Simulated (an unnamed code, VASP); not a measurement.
# Cross-check of Te2Pt (Moncheite) between VASP and the unnamed code

Wanted: the spread between two codes on one cell, functional and k mesh. The cell comes out of the VASP series on this material, whose earlier steps may have relaxed, scaled or displaced it; both programs get it as it stands.

Main program and level: unnamed code; plane waves, with VASP 6.6.1 beside it; band structure at PBE with D3(BJ) and band structure at PBE with D3(BJ), spin-orbit coupling.

**1. Starting point**

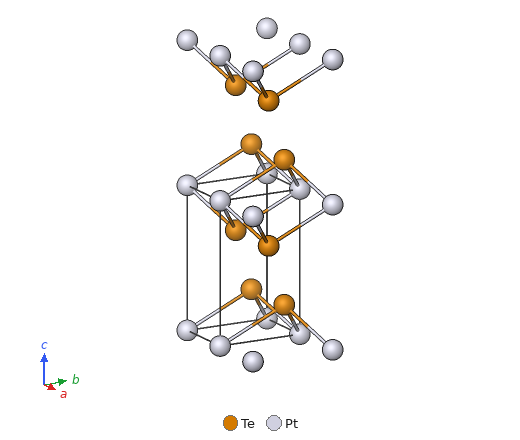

The starting structure, seen slightly off an axis (tellurium orange, platinum light grey). 2×1×2 cells are drawn. Bonds to atoms that aren't drawn are left out. Some periodic images of atoms are drawn too.

**2. The unnamed code: band structure, PBE with D3(BJ)**

The unnamed code runs on its default PAW (the set named soft_2) files.

The same path points are solved in both programs, so levels can be compared one by one.

Input file input.yaml:

```yaml
crystal:
  lattice:
    - [4.0457316313, 0.0, 0.0]
    - [-2.0228658157, 3.5037063697, 0.0]
    - [0.0, 0.0, 5.1244101219]
  atoms:
    - { symbol: Te, position: [0.3333333333, 0.6666666667, 0.2653140221] }
    - { symbol: Te, position: [0.6666666667, 0.3333333333, 0.7346859779] }
    - { symbol: Pt, position: [0.0, 0.0, 0.0] }
hamiltonian:
  xc: pbe
  pseudopotentials: { kind: paw }
  dispersion: d3bj
kpoints:
  mp_grid: { grid: [6, 6, 4] }
  band_path:
    path:
      - [0.0, 0.0, 0.0]
      - [0.13333, 0.0, 0.0]
      - [0.3, 0.0, 0.0]
      - [0.46667, 0.0, 0.0]
      - [0.46667, 0.06667, 0.0]
      - [0.41111, 0.17778, 0.0]
      - [0.35556, 0.28889, 0.0]
      - [0.28889, 0.28889, 0.0]
      - [0.17778, 0.17778, 0.0]
      - [0.06667, 0.06667, 0.0]
      - [0.0, 0.0, 0.03333]
      - [0.0, 0.0, 0.2]
      - [0.0, 0.0, 0.36667]
      - [0.0, 0.0, 0.5]
      - [0.16667, 0.0, 0.5]
      - [0.3, 0.0, 0.5]
      - [0.46667, 0.0, 0.5]
      - [0.46667, 0.06667, 0.5]
      - [0.41111, 0.17778, 0.5]
      - [0.35556, 0.28889, 0.5]
      - [0.28889, 0.28889, 0.5]
      - [0.17778, 0.17778, 0.5]
      - [0.06667, 0.06667, 0.5]
      - [0.5, 0.0, 0.46667]
      - [0.5, 0.0, 0.3]
      - [0.5, 0.0, 0.13333]
      - [0.33333, 0.33333, 0.0]
      - [0.33333, 0.33333, 0.16667]
      - [0.33333, 0.33333, 0.33333]
      - [0.33333, 0.33333, 0.5]
    npoints: 1
scf:
  occupations: { method: gaussian, width: 0.05 }
  n_extra_bands: 7
output:
  forces: true
  stress: true
  eigenvalues: true
```

Command:

```console
$ dft run input.yaml --threads 2 --pin off --max-ram 4608MiB --backend cpu --events-out ev --progress --plain --runs-dir out
```

Numbers of over 12 decimals in the logs are rounded to 6 here.

The program printed:

```text
scf.n_extra_bands = 7 over 25 filled bands (N_el = 50.0): the run solves 32 bands
Engine: dft, aarch64-unknown-linux-gnu
Pseudopotentials: kind: paw
Pseudopotential: Te, paw, valence charge 16, recommended cutoff 420 eV (normal), Te.paw
Pseudopotential: Pt, paw, valence charge 18, recommended cutoff 420 eV (normal), Pt.paw
Functional definition: PBE
  parameter kappa = 0.804
  parameter beta = 0.066725
  exchange = pbe_x(kappa = kappa, mu = beta*pi^2/3)
  correlation = pbe_c(beta = beta)
Crystal: 3 atoms, lattice volume = 72.639 Å³
Basis set: ecut = 420 eV, 1409 PW (Γ), exchange–correlation on 60×60×72 points (8 copies of the dense FFT grid, shifted against one another)
Bands: 32, of which v1, the nominal top of the filled ones, is band 25 counted from 1 (24 counted from 0)
Symmetry: 12 space group operations
Space group: P-3m1 (ITA 164), of the structure as read, at distance tolerance 4.2e-5 Å
k-points: 24 of 144
Non-local potential: Te, projectors of the file, l = 0: 2, l = 1: 2, l = 2: 2, l = 3: 2
Non-local potential: Pt, projectors of the file, l = 0: 3, l = 1: 2, l = 2: 2, l = 3: 1
PAW form: soft (Blöchl's): semilocal exchange-correlation on the pseudo side does not see the compensation charge
PAW one-centre angular grid: Te, 590 points (default); XC on 64 Gauss nodes
PAW one-centre angular grid: Pt, 590 points (default); XC on 64 Gauss nodes
Initial density: superposition of atomic densities (neutral atoms: chi_scale 0, normalization atom), corrected by the library's trained network
Initial wavefunctions: pseudopotential atomic-orbital guess
Functional: x = pbe(κ = 0.804, μ = 0.219515), c = pbe(β = 0.066725)
SCF iter   1: F=—  HF=-26485.736560 eV  |F-HF|=—  |Δ(HF+E_count)|=         —  Δρ=3.45e-3  dr2=7.92e-3  ethr=1.77e-3  ⟨swp⟩=6.8  Hψ=3445  notcnv=0  defer=2
preconditioner: auto → Resta (q_TF=auto, 2.564 Å⁻¹)  ε∞=5.0  [insulator: Δε(μ)=0.142 eV  Ē_g=10.172 eV  σ=0.050 eV  W_gap=0.83  n_scr=22 (ndim 8)  ℏωp=20.4 eV  f_vac=0.010  D(μ)=0.60/eV (n_scr^D=0)  ε∞_Penn≈5.0]
SCF iter   2: F=—  HF=-26485.735624 eV  |F-HF|=—  |Δ(HF+E_count)|=   9.36e-4  Δρ=1.60e-3  dr2=1.57e-3  ethr=1.58e-5  ⟨swp⟩=2.3  Hψ=1236  notcnv=0  defer=20
SCF iter   3: F=—  HF=-26485.735633 eV  |F-HF|=—  |Δ(HF+E_count)|=   9.29e-6  Δρ=2.32e-4  dr2=2.35e-5  ethr=3.15e-6  ⟨swp⟩=2.0  Hψ=940  notcnv=0  defer=20
SCF iter   4: F=—  HF=-26485.735663 eV  |F-HF|=—  |Δ(HF+E_count)|=   3.05e-5  Δρ=5.43e-5  dr2=2.08e-6  ethr=4.69e-8  ⟨swp⟩=2.0  Hψ=1249  notcnv=0  defer=20
SCF iter   5: F=—  HF=-26485.735665 eV  |F-HF|=—  |Δ(HF+E_count)|=   1.87e-6  Δρ=1.44e-5  dr2=1.51e-7  ethr=4.17e-9  ⟨swp⟩=2.0  Hψ=992  notcnv=0  defer=20
SCF iter   6: F=-26485.735665 eV  HF=-26485.735665 eV  |F-HF|=6.51e-9  |Δ(HF+E_count)|=   1.31e-7  Δρ=3.79e-6  dr2=1.28e-8  ethr=2.00e-10  ⟨swp⟩=10.0  Hψ=3494  notcnv=0
SCF 1 converged in 6 iterations: F = -26485.735665 eV  dr2 = 1.28e-8
  greatest PAW one-centre occupation: 1.000 electrons in one spin orbital (limit 2), on the Pt atom at site 2 (counted from 0), in its partial waves of l = 0
NSCF: frozen V_eff on 30 k-points
SCF converged after 6 iterations
Free energy (F): -26485.735665 eV
Harris-Foulkes:  -26485.735665 eV  (|F-HF|=6.51e-9)
Internal energy: -26485.734888 eV  (E = F + TS)
E sigma→0 (E₀):  -26485.735277 eV
Entropy (-TS):   -0.000777 eV (-0.259 meV/atom)
Fermi energy:    13.974783 eV
--- Per-component energies (eV) ---
  E_band       = -688.588704
  E_kinetic    = 1001.687962
  E_local      = -4372.597919  (includes V_loc(G=0)·N_el)
  E_nonlocal   = -421.417061
  E_hartree    = 2333.334641
  E_xc         = -512.028778
  E_vxc        = -513.429680  (∫ρ·V_xc dr)
  E_paw        = -18779.294862  (= ΣΔE_a)
  E_vpaw       = -1049.500273  (= ΣTr[D̂ρ^β])
  E_aug_tail   = -0.000162  (compensation charges beyond the density's cutoff)
  E_ewald      = -5733.725540
  E_disp       = -1.693169  (pairwise vdW)
  E_smearing   = -0.000777  (= −TS)
  E_closure    = 0.000000  (closes the sum)
  Σ components = -26485.735665   (vs F -26485.735665, Δ=0.00e0)
--- Forces (eV/Å), atoms counted from 1 ---
  atom   1  Te    -0.00000000    -0.00000000     0.00141501
  atom   2  Te     0.00000000     0.00000000    -0.00141501
  atom   3  Pt     0.00000000     0.00000000     0.00000000
  max |Σ_I F_I| component: 2.89e-19 eV/Å
--- Stress (GPa, compression-positive) ---
        0.256271       0.000000       0.000000
        0.000000       0.256271      -0.000000
       -0.000000      -0.000000       0.251376
  P = ⅓ Tr σ = 0.2546 GPa (2.546 kbar)
--- Band table (eV; the first three rows and the last of 24) ---
  k-point 0: bands = [... 21 lower, 11.2946, 13.4863, 13.4863, 14.7910, 14.7910, 15.5546, 16.5981, 18.1970, ... 3 higher]
  k-point 1: bands = [... 21 lower, 11.3792, 13.0010, 13.0010, 14.1433, 15.5052, 15.5052, 17.1466, 19.1417, ... 3 higher]
  k-point 2: bands = [... 21 lower, 11.6963, 12.5788, 12.6623, 12.6623, 16.2082, 16.2082, 18.1904, 18.9918, ... 3 higher]
  k-point 23: bands = [... 21 lower, 9.9908, 10.5176, 11.2754, 11.2754, 16.6026, 16.6026, 19.8473, 20.8239, ... 3 higher]
```

The job ended after 2.1 s (2 threads of Arm Neoverse V2, shared host; peak memory 0.36 GiB; 4.1 s of CPU time).

**3. VASP: band structure, PBE with D3(BJ)**

The same cell, functional, mesh and smearing now go to VASP, with its own data sets and cutoff.

Lines of VASP's logs that name or quote its potential files are left out.

Input file INCAR:

```
SYSTEM = Te2Pt
PREC = Accurate
ENCUT = 400
EDIFF = 1E-06
NELM = 100
ISMEAR = 0
SIGMA = 0.05
LREAL = .FALSE.
ALGO = Normal
GGA = PE
IVDW = 12
NBANDS = 24
LORBIT = 11
LWAVE = .FALSE.
LCHARG = .FALSE.
KPAR = 2
```

Input file POSCAR:

```
Te2Pt
1.0
    4.0457316313      0.0000000000      0.0000000000
   -2.0228658157      3.5037063697      0.0000000000
    0.0000000000      0.0000000000      5.1244101219
Te Pt
2 1
Direct
    0.3333333333      0.6666666667      0.2653140221
    0.6666666667      0.3333333333      0.7346859779
    0.0000000000      0.0000000000      0.0000000000
```

Input file KPOINTS:

```
Automatic mesh
0
Gamma
6 6 4
0 0 0
```

Input file KPOINTS_OPT:

```
Line mode
16
Line-mode
Reciprocal
  0.00000000   0.00000000   0.00000000 GAMMA
  0.50000000   0.00000000   0.00000000 M

  0.50000000   0.00000000   0.00000000 M
  0.33333333   0.33333333   0.00000000 K

  0.33333333   0.33333333   0.00000000 K
  0.00000000   0.00000000   0.00000000 GAMMA

  0.00000000   0.00000000   0.00000000 GAMMA
  0.00000000   0.00000000   0.50000000 A

  0.00000000   0.00000000   0.50000000 A
  0.50000000   0.00000000   0.50000000 L

  0.50000000   0.00000000   0.50000000 L
  0.33333333   0.33333333   0.50000000 H

  0.33333333   0.33333333   0.50000000 H
  0.00000000   0.00000000   0.50000000 A

  0.50000000   0.00000000   0.50000000 L
  0.50000000   0.00000000   0.00000000 M

  0.33333333   0.33333333   0.00000000 K
  0.33333333   0.33333333   0.50000000 H
```

The projector-augmented-wave data sets are Te and Pt (PBE family, release 64).

Command:

```console
$ mpirun -np 2 vasp_std
```

The program printed:

```text
[banner, memory and clock lines left out]
running    2 mpi-ranks, on    1 nodes
 distrk:  each k-point on    1 cores,    2 groups
 distr:  one band on    1 cores,    1 groups

 POSCAR found type information on POSCAR TePt
 POSCAR found :  2 types and       3 ions
 LDA part: xc-table for (Slater+PW92), standard interpolation
 POSCAR, INCAR and KPOINTS ok, starting setup
 FFT: planning ... GRIDC
 FFT: planning ... GRID_SOFT
 FFT: planning ... GRID
 WAVECAR not read
 entering main loop
       N       E                     dE             d eps       ncg     rms          rms(c)
DAV:   1     0.805623923812E+02    0.80562E+02   -0.76885E+03  1184   0.625E+02
DAV:   2    -0.104513272359E+02   -0.91014E+02   -0.86847E+02  1408   0.145E+02
DAV:   3    -0.138460785442E+02   -0.33948E+01   -0.33729E+01  1464   0.264E+01
DAV:   4    -0.138875548002E+02   -0.41476E-01   -0.41471E-01  1384   0.335E+00
DAV:   5    -0.138884758106E+02   -0.92101E-03   -0.92097E-03  1472   0.471E-01    0.132E+01
DAV:   6    -0.136363526818E+02    0.25212E+00   -0.15634E+00  1304   0.866E+00    0.840E+00
DAV:   7    -0.135427179970E+02    0.93635E-01   -0.37188E-01  1240   0.483E+00    0.393E+00
DAV:   8    -0.135127612411E+02    0.29957E-01   -0.66700E-02  1416   0.177E+00    0.723E-01
DAV:   9    -0.135123168638E+02    0.44438E-03   -0.45215E-03  1408   0.399E-01    0.317E-01
DAV:  10    -0.135123584326E+02   -0.41569E-04   -0.51420E-04  1424   0.115E-01    0.652E-02
DAV:  11    -0.135123641221E+02   -0.56895E-05   -0.81653E-05  1408   0.376E-02    0.522E-02
DAV:  12    -0.135123668610E+02   -0.27389E-05   -0.33225E-06  1456   0.108E-02    0.269E-02
DAV:  13    -0.135123687699E+02   -0.19089E-05   -0.32294E-06  1344   0.101E-02    0.855E-03
DAV:  14    -0.135123687568E+02    0.13157E-07   -0.37210E-07   880   0.329E-03
   1 F= -.15205074E+02 E0= -.15204644E+02  d E =-.860742E-03
 Start KPOINTS_OPT (optional k-point list driver)
k-point batch [1-24\144]
       N       E                     dE             ncg
DAV:   1     0.411059582194E+04   -0.48469E+04     1168
DAV:   2     0.193582244398E+04   -0.21748E+04     1368
DAV:   3     0.185545584515E+04   -0.80367E+02     1504
DAV:   4     0.185442690141E+04   -0.10289E+01     1320
DAV:   5     0.185440142182E+04   -0.25480E-01     1496
DAV:   6     0.185440056263E+04   -0.85918E-03     1344
DAV:   7     0.185440053055E+04   -0.32083E-04     1496
DAV:   8     0.185440052944E+04   -0.11090E-05     1048
DAV:   9     0.185440052932E+04   -0.11717E-06     1016
[...]
k-point batch [121-144\144]
       N       E                     dE             ncg
DAV:   1     0.403403915254E+04   -0.11254E+05     1168
DAV:   2     0.182077632454E+04   -0.22133E+04     1424
DAV:   3     0.174160168663E+04   -0.79175E+02     1472
DAV:   4     0.174053439349E+04   -0.10673E+01     1456
DAV:   5     0.174050633008E+04   -0.28063E-01     1496
DAV:   6     0.174050538761E+04   -0.94247E-03     1464
DAV:   7     0.174050535234E+04   -0.35269E-04     1480
DAV:   8     0.174050535112E+04   -0.12265E-05     1160
DAV:   9     0.174050535100E+04   -0.11869E-06     1128
```

Parts of OUTCAR (step 3):

```text
ion  position               nearest neighbor table
   1  0.333  0.667  0.265-   3 2.70   3 2.70   3 2.70   2 3.35   2 3.35   2 3.35   2 3.58   2 3.58
                             2 3.58
   2  0.667  0.333  0.735-   3 2.70   3 2.70   3 2.70   1 3.35   1 3.35   1 3.35   1 3.58   1 3.58
                             1 3.58
   3  0.000  0.000  0.000-   1 2.70   2 2.70   2 2.70   1 2.70   2 2.70   1 2.70

  LATTYP: Found a hexagonal cell.
 ALAT       =     4.0457316313
 C/A-ratio  =     1.2666213652

 Subroutine GETGRP returns: Found 12 space group operations
 (whereof 12 operations were pure point group operations)

The static configuration has the point symmetry D_3d.

 Found     24 irreducible k-points:

   k-points           NKPTS =     24   k-points in BZ     NKDIM =     24   number of bands    NBANDS=     24

   dimension x,y,z NGX =    28 NGY =   28 NGZ =   36
   dimension x,y,z NGXF=    56 NGYF=   56 NGZF=   72

   ENCUT  =  400.0 eV  29.40 Ry    5.42 a.u.   6.60  6.60  8.36*2*pi/ulx,y,z

   NELECT =      22.0000    total number of electrons

 k-points in reciprocal lattice and weights: Automatic mesh
   0.00000000  0.00000000  0.00000000       0.007
   0.16666667 -0.00000000  0.00000000       0.042
   0.33333333 -0.00000000  0.00000000       0.042
   0.50000000 -0.00000000  0.00000000       0.021
   0.16666667  0.16666667  0.00000000       0.042
   0.33333333  0.16666667  0.00000000       0.083
   0.33333333  0.33333333  0.00000000       0.014
   0.00000000  0.00000000  0.25000000       0.014
   0.16666667 -0.00000000  0.25000000       0.042
[...]
0.33333333  0.16666667  0.50000000       0.083
   0.33333333  0.33333333  0.50000000       0.014

 average (electrostatic) potential at core
       1 -86.4651       2 -86.4651       3 -65.9570

 E-fermi :   8.8349

 k-point     1 :       0.0000    0.0000    0.0000
  band No.  band energies     occupation
    ...
      6       5.1060      2.00000
      7       5.1060      2.00000
      8       6.1594      2.00000
      9       8.3428      2.00000
     10       8.3428      2.00000
     11       9.6450      0.00000
     12       9.6450      0.00000
     13      10.4203      0.00000
     14      11.4348      0.00000
     15      13.0349      0.00000
    ...

 k-point     2 :       0.1667   -0.0000    0.0000
  band No.  band energies     occupation
    ...
      7       4.9833      2.00000
      8       5.7608      2.00000
      9       6.9670      2.00000
     10       7.5179      2.00000
     11       8.4732      2.00000
     12      10.3465      0.00000
     13      10.7502      0.00000
     14      12.7184      0.00000
     15      13.5915      0.00000
     16      15.1975      0.00000
    ...

 k-point     3 :       0.3333   -0.0000    0.0000
  band No.  band energies     occupation
    ...
      7       4.8902      2.00000
      8       5.3417      2.00000
      9       6.2685      2.00000
     10       6.3394      2.00000
     11       6.9207      2.00000
     12       9.7002      0.00000
     13      11.1464      0.00000
     14      12.6747      0.00000
     15      14.3822      0.00000
     16      14.9170      0.00000
    ...

 Edisp (eV)   -1.69271

  Total       0.00830     0.00830     0.01951    -0.00000     0.00000     0.00000
  in kB       0.18312     0.18312     0.43026    -0.00000     0.00000     0.00000
  external pressure =        0.27 kB  Pullay stress =        0.00 kB

  energy-cutoff  :      400.00
  volume of cell :       72.64
      direct lattice vectors                 reciprocal lattice vectors
     4.045731631  0.000000000  0.000000000     0.247174082  0.142706022  0.000000000
    -2.022865816  3.503706370  0.000000000     0.000000000  0.285412045  0.000000000
     0.000000000  0.000000000  5.124410122     0.000000000  0.000000000  0.195144412

 POSITION                                       TOTAL-FORCE (eV/Angst)
 -----------------------------------------------------------------------------------
     -0.00000      2.33580      1.35958         0.000000     -0.000000     -0.001270
      2.02287      1.16790      3.76483        -0.000000      0.000000      0.001270
      0.00000      0.00000      0.00000         0.000000      0.000000      0.000000
 -----------------------------------------------------------------------------------
    total drift:                                0.000000     -0.000000     -0.000000

  FREE ENERGIE OF THE ION-ELECTRON SYSTEM (eV)
  ---------------------------------------------------
  free  energy   TOTEN  =       -15.2050744302 eV

  energy  without entropy=      -15.2042136882  energy(sigma->0) =      -15.20464406

 total charge
# of ion       s       p       d       tot
------------------------------------------
    1        1.397   1.860   0.073   3.331
    2        1.397   1.860   0.073   3.331
    3        0.671   0.628   8.092   9.391
--------------------------------------------------
tot          3.466   4.347   8.238  16.052

[... 3 further parts left out ...]
```

The run ends at a pressure of 0.03 GPa, with forces up to 0.0013 eV/Å.

**4. Side by side**

Known differences besides the PAW data sets themselves: the data sets hold 50 valence electrons in the unnamed code (default PAW (the set named soft_2) files) and 22 in VASP; the cutoff is 420 eV in the unnamed code and 400 eV in VASP; VASP leaves aspherical gradient terms in its spheres out (LASPH is not set), the unnamed code keeps them. Total energies have different zeros and are not compared.

Compared:

| quantity | unnamed code | VASP | difference |
| --- | --- | --- | --- |
| pressure (GPa) | 0.25 | 0.03 | +0.23 |

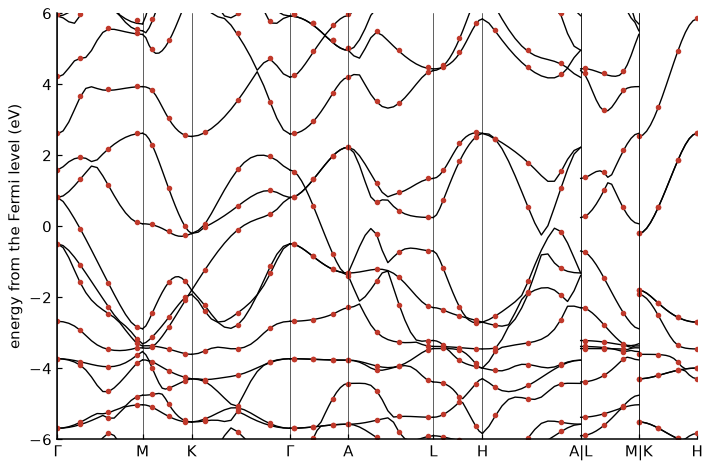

Bands from VASP (lines) and levels from the unnamed code (dots). Dots without a line are higher empty bands that the VASP plot leaves out.

At this near-relaxed geometry the largest component of a force difference is 3 meV/Å. Levels from 3 eV below to 2 eV above the Fermi level differ by 9 meV r.m.s. and 26 meV at most; each VASP level is matched to the nearest of the unnamed code, which flatters the figure a little.

[end of part 1 of 2]

[Lines on the potential files, build, host, timing and source positions are cut from VASP's logs without a mark.]

[Logs are printed without paths, hosts, clocks, repeated set-up lines and the standing remarks that a program may print on its own settings, such as how far it seeks lower states.]

[Hosts, paths, dates, database ids (printed as entryN), source tags and the programs' standing remarks are cut or masked in the printed files.]
